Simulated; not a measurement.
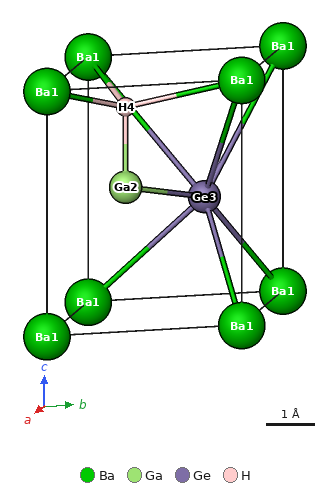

Fig. 1: The input geometry (ball-and-stick view of the cell of the calculation, seen slightly off an axis; atoms are numbered from 1 in the order of the input).

**Run report: BaGaGeH, phonon calculation (part 1 of 2)**

BaGaGeH (P3m1, 4 atoms in the cell), computed with DFT, r2SCAN, PAW with the program's default frozen-core files, scalar-relativistic; harmonic phonons by finite displacements, no spin polarisation.

The structure derives from an entry of the Crystallography Open Database. It belongs to a series of runs on one base structure; here: zone-centre phonons by PAW. Figures and captions count atoms from 1; the log counts them from 0 in places.

## The program's output
```
Engine: dft, x86_64-unknown-linux-gnu
Pseudopotentials: kind: paw
Pseudopotential: Ba, paw, valence charge 10, recommended cutoff 500 eV (meta_gga), Ba.paw
Pseudopotential: Ga, paw, valence charge 13, recommended cutoff 500 eV (meta_gga), Ga.paw
Pseudopotential: Ge, paw, valence charge 14, recommended cutoff 500 eV (meta_gga), Ge.paw
Pseudopotential: H, paw, valence charge 1, recommended cutoff 500 eV (meta_gga), H.paw
Functional definition: r2SCAN
  parameter k0 = 0.174
  parameter k1 = 0.065
  parameter a1 = 4.9479
  exchange = r2scan_x(k0 = k0, k1 = k1, a1 = a1)
  correlation = r2scan_c
Crystal: 4 atoms, lattice volume = 85.176 Å³
Basis set: ecut = 500 eV, 2173 PW (Γ), exchange–correlation on 160×160×200 points (125 copies of the dense FFT grid, shifted against one another)
Bands: 23, of which v1, the nominal top of the filled ones, is band 19 counted from 1 (18 counted from 0)
Symmetry: 6 space group operations
k-points: 24 of 144 (time reversal used)
Non-local potential: Ba, projectors of the file, l = 0: 3, l = 1: 2, l = 2: 2, l = 3: 2
Non-local potential: Ga, projectors of the file, l = 0: 2, l = 1: 2, l = 2: 3, l = 3: 1
Non-local potential: Ge, projectors of the file, l = 0: 2, l = 1: 2, l = 2: 3, l = 3: 1
Non-local potential: H, projectors of the file, l = 0: 2, l = 1: 1
PAW form: soft (Blöchl's): semilocal exchange-correlation on the pseudo side does not see the compensation charge
PAW frozen core: Ba, regenerated for the run's functional (the file was generated under x = pbe(κ = 0.804, μ = 0.2195149727645171), c = pbe(β = 0.06672455060314922))
PAW frozen core: Ga, regenerated for the run's functional (the file was generated under x = pbe(κ = 0.804, μ = 0.2195149727645171), c = pbe(β = 0.06672455060314922))
PAW frozen core: Ge, regenerated for the run's functional (the file was generated under x = pbe(κ = 0.804, μ = 0.2195149727645171), c = pbe(β = 0.06672455060314922))
PAW one-centre angular grid: Ba, 302 points (default); XC on 160 Gauss nodes
PAW one-centre angular grid: Ga, 590 points (default); XC on 160 Gauss nodes
PAW one-centre angular grid: Ge, 590 points (default); XC on 160 Gauss nodes
PAW one-centre angular grid: H, 302 points (default); XC on 160 Gauss nodes
Initial density: superposition of atomic densities (neutral atoms: chi_scale 0, normalization atom), corrected by the library's trained network
Initial wavefunctions: pseudopotential atomic-orbital guess
Functional: x = r2scan, c = r2scan; τ floored in thin density (d = 2e-4 eV/Å³)
SCF iter   1: F=—  HF=-14075.971944 eV  |F-HF|=—  |Δ(HF+E_count)|=         —  Δρ=7.03e-3  dr2=4.65e-2  dr2_τ=8.27e-3  ethr=1.77e-3  ⟨swp⟩=4.6  Hψ=2221  notcnv=0  defer=41
preconditioner: auto → Resta (q_TF=auto, 2.385 Å⁻¹)  ε∞=3.2  [insulator: Δε(μ)=0.474 eV  Ē_g=13.812 eV  n_scr=20 (ndim 8)  ℏωp=20.5 eV  f_vac=0.000  ε∞_Penn≈3.2]
SCF iter   2: F=—  HF=-14076.029667 eV  |F-HF|=—  |Δ(HF+E_count)|=   5.77e-2  Δρ=2.51e-3  dr2=8.33e-3  dr2_τ=2.49e-4  ethr=1.22e-4  ⟨swp⟩=3.0  Hψ=1274  notcnv=0  defer=45
SCF iter   3: F=—  HF=-14076.028298 eV  |F-HF|=—  |Δ(HF+E_count)|=   1.37e-3  Δρ=1.62e-3  dr2=2.48e-3  dr2_τ=7.84e-5  ethr=2.19e-5  ⟨swp⟩=3.0  Hψ=952  notcnv=0  defer=45
SCF iter   4: F=—  HF=-14076.028231 eV  |F-HF|=—  |Δ(HF+E_count)|=   6.68e-5  Δρ=3.55e-4  dr2=7.30e-5  dr2_τ=4.11e-6  ethr=6.53e-6  ⟨swp⟩=3.0  Hψ=852  notcnv=0  defer=45
SCF iter   5: F=—  HF=-14076.028259 eV  |F-HF|=—  |Δ(HF+E_count)|=   2.80e-5  Δρ=1.53e-4  dr2=1.93e-5  dr2_τ=4.67e-7  ethr=1.92e-7  ⟨swp⟩=2.0  Hψ=984  notcnv=0  defer=45
SCF iter   6: F=—  HF=-14076.028263 eV  |F-HF|=—  |Δ(HF+E_count)|=   3.58e-6  Δρ=4.12e-5  dr2=1.80e-6  dr2_τ=3.47e-8  ethr=5.08e-8  ⟨swp⟩=2.0  Hψ=984  notcnv=0  defer=8
SCF iter   7: F=—  HF=-14076.028263 eV  |F-HF|=—  |Δ(HF+E_count)|=   3.19e-8  Δρ=8.58e-6  dr2=5.37e-8  dr2_τ=5.75e-9  ethr=4.74e-9  ⟨swp⟩=3.0  Hψ=1008  notcnv=0  defer=2
SCF iter   8: F=—  HF=-14076.028263 eV  |F-HF|=—  |Δ(HF+E_count)|=   3.47e-8  Δρ=2.24e-6  dr2=5.20e-9  dr2_τ=9.65e-11  ethr=1.41e-10  ⟨swp⟩=2.0  Hψ=864  notcnv=0  defer=2
SCF iter   9: F=—  HF=-14076.028263 eV  |F-HF|=—  |Δ(HF+E_count)|=   3.02e-9  Δρ=3.95e-7  dr2=2.05e-10  dr2_τ=6.80e-12  ethr=1.37e-11  ⟨swp⟩=2.0  Hψ=724  notcnv=0  defer=2
SCF iter  10: F=-14076.028263 eV  HF=-14076.028263 eV  |F-HF|=3.64e-12  |Δ(HF+E_count)|=  1.13e-10  Δρ=1.21e-7  dr2=9.83e-12  dr2_τ=8.72e-13  ethr=1.00e-12  ⟨swp⟩=7.2  Hψ=2957  notcnv=0
SCF 1 converged in 10 iterations: F = -14076.028263 eV  dr2 = 9.83e-12
  greatest PAW one-centre occupation: 0.998 electrons in one spin orbital (limit 2), on the Ge atom at site 2 (counted from 0), in its partial waves of l = 2
Initial density: handed on by an earlier stage of this run
Initial wavefunctions: those handed on with the density
iter 1 solved again at ethr=1.00e-12 eV; its pass at ethr=3.10e-3 eV (dr2=1.00e-11 eV) is discarded
SCF iter   1: F=—  HF=-14076.028263 eV  |F-HF|=—  |Δ(HF+E_count)|=         —  Δρ=1.21e-7  dr2=9.83e-12  dr2_τ=8.72e-13  ethr=1.00e-12  ⟨swp⟩=1.9  Hψ=2305  notcnv=0
preconditioner: auto → Resta (q_TF=auto, 2.385 Å⁻¹)  ε∞=2.9  [insulator: Δε(μ)=0.563 eV  Ē_g=17.496 eV  n_scr=20 (ndim 8)  ℏωp=24.1 eV  f_vac=0.000  ε∞_Penn≈2.9]
SCF iter   2: F=-14076.028263 eV  HF=-14076.028263 eV  |F-HF|=3.64e-12  |Δ(HF+E_count)|=  3.64e-12  Δρ=9.87e-8  dr2=5.25e-12  dr2_τ=2.33e-13  ethr=1.00e-12  ⟨swp⟩=4.0  Hψ=1811  notcnv=0
SCF 2 converged in 2 iterations: F = -14076.028263 eV  dr2 = 5.25e-12
Symmetry: 2 space group operations
k-points: 47 of 144 (time reversal used)
iter 1 solved again at ethr=1.73e-8 eV; its pass at ethr=3.10e-3 eV (dr2=6.58e-6 eV) is discarded
SCF iter   1: F=—  HF=-14076.028258 eV  |F-HF|=—  |Δ(HF+E_count)|=         —  Δρ=4.79e-5  dr2=7.04e-6  dr2_τ=5.30e-8  ethr=1.73e-8  ⟨swp⟩=3.0  Hψ=5401  notcnv=0  defer=88
preconditioner: auto → Resta (q_TF=auto, 2.385 Å⁻¹)  ε∞=2.9  [insulator: Δε(μ)=0.562 eV  Ē_g=17.496 eV  n_scr=20 (ndim 8)  ℏωp=24.1 eV  f_vac=0.000  ε∞_Penn≈2.9]
SCF iter   2: F=—  HF=-14076.028256 eV  |F-HF|=—  |Δ(HF+E_count)|=   1.40e-6  Δρ=2.20e-5  dr2=1.08e-6  dr2_τ=1.12e-8  ethr=1.73e-8  ⟨swp⟩=2.0  Hψ=1252  notcnv=0  defer=42
SCF iter   3: F=—  HF=-14076.028256 eV  |F-HF|=—  |Δ(HF+E_count)|=   5.32e-7  Δρ=7.35e-6  dr2=5.93e-8  dr2_τ=7.60e-10  ethr=2.86e-9  ⟨swp⟩=2.2  Hψ=1405  notcnv=0  defer=13
SCF iter   4: F=—  HF=-14076.028256 eV  |F-HF|=—  |Δ(HF+E_count)|=   4.00e-8  Δρ=3.55e-6  dr2=8.88e-9  dr2_τ=1.35e-10  ethr=1.56e-10  ⟨swp⟩=2.0  Hψ=1927  notcnv=0  defer=13
SCF iter   5: F=—  HF=-14076.028256 eV  |F-HF|=—  |Δ(HF+E_count)|=   4.67e-9  Δρ=8.90e-7  dr2=5.86e-10  dr2_τ=1.38e-11  ethr=2.34e-11  ⟨swp⟩=2.0  Hψ=1927  notcnv=0  defer=13
SCF iter   6: F=—  HF=-14076.028256 eV  |F-HF|=—  |Δ(HF+E_count)|=  1.53e-10  Δρ=3.29e-7  dr2=6.44e-11  dr2_τ=1.33e-12  ethr=1.54e-12  ⟨swp⟩=2.0  Hψ=1927  notcnv=0  defer=13
SCF iter   7: F=—  HF=-14076.028256 eV  |F-HF|=—  |Δ(HF+E_count)|=  2.73e-11  Δρ=1.23e-7  dr2=1.11e-11  dr2_τ=2.04e-13  ethr=1.00e-12  ⟨swp⟩=2.0  Hψ=1615  notcnv=0  defer=13
SCF iter   8: F=-14076.028256 eV  HF=-14076.028256 eV  |F-HF|=3.64e-12  |Δ(HF+E_count)|=  7.28e-12  Δρ=2.73e-8  dr2=5.93e-13  dr2_τ=8.87e-15  ethr=1.00e-12  ⟨swp⟩=5.5  Hψ=4870  notcnv=0
SCF 3 converged in 8 iterations: F = -14076.028256 eV  dr2 = 5.93e-13
iter 1 solved again at ethr=1.00e-12 eV; its pass at ethr=3.10e-3 eV (dr2=2.44e-10 eV) is discarded
SCF iter   1: F=—  HF=-14076.028248 eV  |F-HF|=—  |Δ(HF+E_count)|=         —  Δρ=5.83e-7  dr2=1.65e-10  dr2_τ=2.51e-9  ethr=1.00e-12  ⟨swp⟩=3.0  Hψ=5807  notcnv=0  defer=47
SCF iter   2: F=—  HF=-14076.028248 eV  |F-HF|=—  |Δ(HF+E_count)|=   3.06e-9  Δρ=3.69e-7  dr2=5.82e-11  dr2_τ=1.29e-11  ethr=1.00e-12  ⟨swp⟩=2.0  Hψ=1974  notcnv=0  defer=47
SCF iter   3: F=—  HF=-14076.028248 eV  |F-HF|=—  |Δ(HF+E_count)|=  2.36e-11  Δρ=7.74e-8  dr2=4.98e-12  dr2_τ=3.84e-13  ethr=1.00e-12  ⟨swp⟩=5.0  Hψ=5156  notcnv=0
SCF iter   4: F=-14076.028248 eV  HF=-14076.028248 eV  |F-HF|=1.09e-11  |Δ(HF+E_count)|=  3.64e-12  Δρ=2.92e-8  dr2=8.81e-13  dr2_τ=1.39e-13  ethr=1.00e-12  ⟨swp⟩=5.0  Hψ=4839  notcnv=0
SCF 4 converged in 4 iterations: F = -14076.028248 eV  dr2 = 8.81e-13
iter 1 solved again at ethr=5.69e-9 eV; its pass at ethr=3.10e-3 eV (dr2=2.16e-6 eV) is discarded
SCF iter   1: F=—  HF=-14076.028243 eV  |F-HF|=—  |Δ(HF+E_count)|=         —  Δρ=4.74e-5  dr2=3.54e-6  dr2_τ=6.86e-8  ethr=5.69e-9  ⟨swp⟩=3.0  Hψ=5737  notcnv=0  defer=54
preconditioner: auto → Resta (q_TF=auto, 2.385 Å⁻¹)  ε∞=2.9  [insulator: Δε(μ)=0.558 eV  Ē_g=17.496 eV  n_scr=20 (ndim 8)  ℏωp=24.1 eV  f_vac=0.000  ε∞_Penn≈2.9]
SCF iter   2: F=—  HF=-14076.028243 eV  |F-HF|=—  |Δ(HF+E_count)|=   3.84e-7  Δρ=2.50e-5  dr2=7.89e-7  dr2_τ=5.27e-9  ethr=5.69e-9  ⟨swp⟩=2.0  Hψ=1315  notcnv=0  defer=56
SCF iter   3: F=—  HF=-14076.028243 eV  |F-HF|=—  |Δ(HF+E_count)|=   7.82e-8  Δρ=5.34e-6  dr2=2.51e-8  dr2_τ=3.60e-10  ethr=2.08e-9  ⟨swp⟩=2.0  Hψ=1316  notcnv=0  defer=58
SCF iter   4: F=—  HF=-14076.028243 eV  |F-HF|=—  |Δ(HF+E_count)|=   2.25e-8  Δρ=2.13e-6  dr2=3.26e-9  dr2_τ=5.74e-11  ethr=6.60e-11  ⟨swp⟩=2.0  Hψ=1927  notcnv=0  defer=58
SCF iter   5: F=—  HF=-14076.028243 eV  |F-HF|=—  |Δ(HF+E_count)|=  8.42e-10  Δρ=7.55e-7  dr2=3.89e-10  dr2_τ=9.12e-12  ethr=8.58e-12  ⟨swp⟩=2.0  Hψ=1927  notcnv=0  defer=58
SCF iter   6: F=—  HF=-14076.028243 eV  |F-HF|=—  |Δ(HF+E_count)|=  9.09e-11  Δρ=2.51e-7  dr2=4.78e-11  dr2_τ=6.12e-13  ethr=1.02e-12  ⟨swp⟩=2.0  Hψ=1927  notcnv=0  defer=58
SCF iter   7: F=—  HF=-14076.028243 eV  |F-HF|=—  |Δ(HF+E_count)|=  1.64e-11  Δρ=1.08e-7  dr2=7.19e-12  dr2_τ=1.18e-13  ethr=1.00e-12  ⟨swp⟩=6.0  Hψ=5189  notcnv=0
SCF iter   8: F=-14076.028243 eV  HF=-14076.028243 eV  |F-HF|=5.46e-12  |Δ(HF+E_count)|=  7.28e-12  Δρ=2.30e-8  dr2=4.26e-13  dr2_τ=4.62e-15  ethr=1.00e-12  ⟨swp⟩=5.0  Hψ=4794  notcnv=0
SCF 5 converged in 8 iterations: F = -14076.028243 eV  dr2 = 4.26e-13
iter 1 solved again at ethr=1.02e-12 eV; its pass at ethr=3.10e-3 eV (dr2=3.89e-10 eV) is discarded
SCF iter   1: F=—  HF=-14076.028243 eV  |F-HF|=—  |Δ(HF+E_count)|=         —  Δρ=1.18e-6  dr2=2.93e-10  dr2_τ=3.87e-9  ethr=1.02e-12  ⟨swp⟩=3.0  Hψ=5762  notcnv=0  defer=47
preconditioner: auto → Resta (q_TF=auto, 2.385 Å⁻¹)  ε∞=2.9  [insulator: Δε(μ)=0.557 eV  Ē_g=17.495 eV  n_scr=20 (ndim 8)  ℏωp=24.1 eV  f_vac=0.000  ε∞_Penn≈2.9]
SCF iter   2: F=—  HF=-14076.028243 eV  |F-HF|=—  |Δ(HF+E_count)|=  6.31e-10  Δρ=6.49e-7  dr2=9.50e-11  dr2_τ=2.91e-12  ethr=1.00e-12  ⟨swp⟩=2.0  Hψ=1927  notcnv=0  defer=47
SCF iter   3: F=—  HF=-14076.028243 eV  |F-HF|=—  |Δ(HF+E_count)|=  1.82e-11  Δρ=1.17e-7  dr2=8.19e-12  dr2_τ=1.91e-13  ethr=1.00e-12  ⟨swp⟩=1.0  Hψ=1081  notcnv=0  defer=47
SCF iter   4: F=-14076.028243 eV  HF=-14076.028243 eV  |F-HF|=5.46e-12  |Δ(HF+E_count)|=  1.09e-11  Δρ=4.08e-8  dr2=1.17e-12  dr2_τ=1.49e-14  ethr=1.00e-12  ⟨swp⟩=5.0  Hψ=4834  notcnv=0
SCF 6 converged in 4 iterations: F = -14076.028243 eV  dr2 = 1.17e-12
iter 1 solved again at ethr=7.63e-9 eV; its pass at ethr=3.10e-3 eV (dr2=2.90e-6 eV) is discarded
```

The r2SCAN phonon run behind this took 48 s (wall time) on one thread of AMD EPYC 9R45 (Zen 5), with a peak memory of 0.8 GiB. The command was `dft run input.yaml --threads 1 --pin off --max-ram 3072MiB --backend cpu --events-out ev --progress --plain --runs-dir out`. The host was shared with other jobs. The program was a development build.
